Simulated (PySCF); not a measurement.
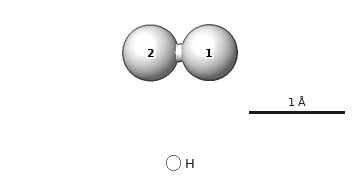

Figure 1. The structure as given in the input (ball-and-stick view, seen at a tilt; atoms are numbered from 1 in the order of the input). Bond lengths as drawn: H–H 0.63 Å.

**H₂: single-point calculation**

H₂, computed with RKS-hse06/minao, tddft (PySCF 2.14.0).

**Input file**
```python
from pyscf import gto, dft, tdscf

mol = gto.M(
    atom='H 0 0 0; H 0 0 0.626',
    basis='minao',
    charge=0,
    spin=0,
    symmetry=True,
    verbose=4,
)
mf = dft.RKS(mol, xc='hse06')
mf.kernel()
td = tdscf.TDDFT(mf)
td.nstates = 4
td.kernel()
td.analyze()
mf.dip_moment()
print('orbital energies (hartree):', mf.mo_energy[..., max(0, mol.nelec[1]-3):mol.nelec[0]+3].round(4))
```

Run on 1 CPU thread, shared host.

Launched with:
```bash
OMP_NUM_THREADS=1 python input.py
```

**Output**
```
PySCF version 2.14.0

[INPUT] verbose = 4
[INPUT] num. atoms = 2
[INPUT] num. electrons = 2
[INPUT] charge = 0
[INPUT] spin (= nelec alpha-beta = 2S) = 0
[INPUT] symmetry True subgroup None
[INPUT] Mole.unit = angstrom
[INPUT] Symbol           X                Y                Z      unit          X                Y                Z       unit  Magmom
[INPUT]  1 H      0.000000000000   0.000000000000   0.000000000000 AA    0.000000000000   0.000000000000   0.000000000000 Bohr   0.0
[INPUT]  2 H      0.000000000000   0.000000000000   0.626000000000 AA    0.000000000000   0.000000000000   1.182968553978 Bohr   0.0

nuclear repulsion = 0.845331007859425
point group symmetry = Dooh
symmetry origin: [0.         0.         0.59148428]
symmetry axis x: [1. 0. 0.]
symmetry axis y: [0. 1. 0.]
symmetry axis z: [0. 0. 1.]
num. orbitals of irrep A1g = 1
num. orbitals of irrep A1u = 1
number of shells = 2
number of NR pGTOs = 10
number of NR cGTOs = 2
basis = minao
ecp = {}

******** <class 'pyscf.dft.rks_symm.SymAdaptedRKS'> ********
method = SymAdaptedRKS
initial guess = minao
damping factor = 0
level_shift factor = 0
DIIS = <class 'pyscf.scf.diis.CDIIS'>
diis_start_cycle = 1
diis_space = 8
diis_damp = 0
SCF conv_tol = 1e-09
SCF conv_tol_grad = None
SCF max_cycles = 50
direct_scf = True
direct_scf_tol = 1e-13
XC library pyscf.dft.libxc version 7.0.0
    S. Lehtola, C. Steigemann, M. J.T. Oliveira, and M. A.L. Marques.,  SoftwareX 7, 1–5 (2018)
XC functionals = hse06
    J. Heyd, G. E. Scuseria, and M. Ernzerhof.,  J. Chem. Phys. 118, 8207 (2003)
    J. Heyd, G. E. Scuseria, and M. Ernzerhof.,  J. Chem. Phys. 124, 219906 (2006)
    A. V. Krukau, O. A. Vydrov, A. F. Izmaylov, and G. E. Scuseria.,  J. Chem. Phys. 125, 224106 (2006)
radial grids:
    Treutler-Ahlrichs [JCP 102, 346 (1995); DOI:10.1063/1.469408] (M4) radial grids

becke partition: Becke, JCP 88, 2547 (1988); DOI:10.1063/1.454033
pruning grids: <function nwchem_prune>
grids dens level: 3
symmetrized grids: True
atomic radii adjust function: <function treutler_atomic_radii_adjust>
small_rho_cutoff = 0
Freeze 0 electrons in irreps []
    2 free electrons in irreps A1g A1u
Set gradient conv threshold to 3.16228e-05
Initial guess from minao.
tot grids = 19616
init E= -0.913968847275342
HOMO (A1g) = -0.509168090955791  LUMO (A1u) = 0.255392562296482  gap/eV = 20.80476
cycle= 1 E= -1.08747113052543  delta_E= -0.174  |g|=    0  |ddm|= 1.16
HOMO (A1g) = -0.511323412205884  LUMO (A1u) = 0.270773988977392  gap/eV = 21.28195
cycle= 2 E= -1.08747113052543  delta_E=    0  |g|=    0  |ddm|=    0
HOMO (A1g) = -0.511323412205884  LUMO (A1u) = 0.270773988977392  gap/eV = 21.28195
Extra cycle  E= -1.08747113052543  delta_E=    0  |g|=    0  |ddm|=    0
converged SCF energy = -1.08747113052543

******** <class 'pyscf.tdscf.rks.TDDFT'> for <class 'pyscf.dft.rks_symm.SymAdaptedRKS'> ********
nstates = 4 singlet
deg_eia_thresh = 1.000e-03
wfnsym = None
conv_tol = 1e-05
eigh lindep = 1e-12
eigh level_shift = 0
eigh max_cycle = 100

Excitation energies (eV)
[22.81804409]

** Singlet excitation energies and oscillator strengths **
Excited State   1:  A1u     22.81804 eV     54.34 nm  f=0.9622
       1 -> 2         0.70982

** Transition electric dipole moments (AU) **
state          X           Y           Z        Dip. S.      Osc.
  1         0.0000      0.0000     -1.3119      1.7211      0.9622

** Transition velocity dipole moments (imaginary part, AU) **
state          X           Y           Z        Dip. S.      Osc.
  1        -0.0000     -0.0000     -0.6973      0.4862      0.3866

** Transition magnetic dipole moments (imaginary part, AU) **
state          X           Y           Z
  1        -0.0000     -0.0000     -0.0000
Dipole moment(X, Y, Z, Debye):  0.00000,  0.00000,  0.00000
orbital energies (hartree): [-0.5113  0.2708]
```

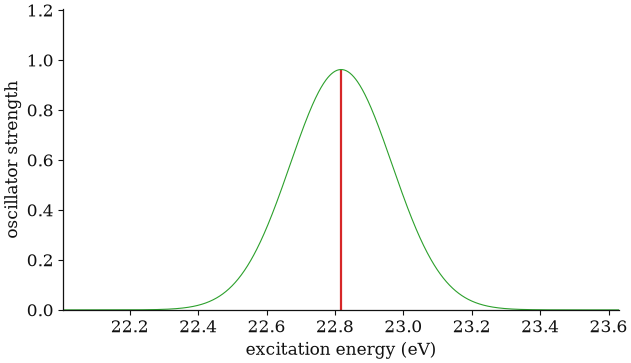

Figure 2. Computed excitations as sticks (degenerate states added up, dark ones marked on the axis), with a Gaussian envelope of 0.35 eV full width at half maximum, scaled to the tallest. Of the 1 states the lowest lies at 22.82 eV (f = 0.962); the strongest line is at 22.82 eV, or 54 nm (f = 0.962).

**Key numbers**

```json
{"quantity": "outcome", "value": "converged"}
{"quantity": "SCF energy", "value": "−1.087471 hartree"}
{"quantity": "dipole moment", "value": "0.00 D"}
{"quantity": "wall time", "value": "1 s"}
```

Hardware used: one thread of Intel Xeon Platinum 8488C. The machine was shared with other jobs.
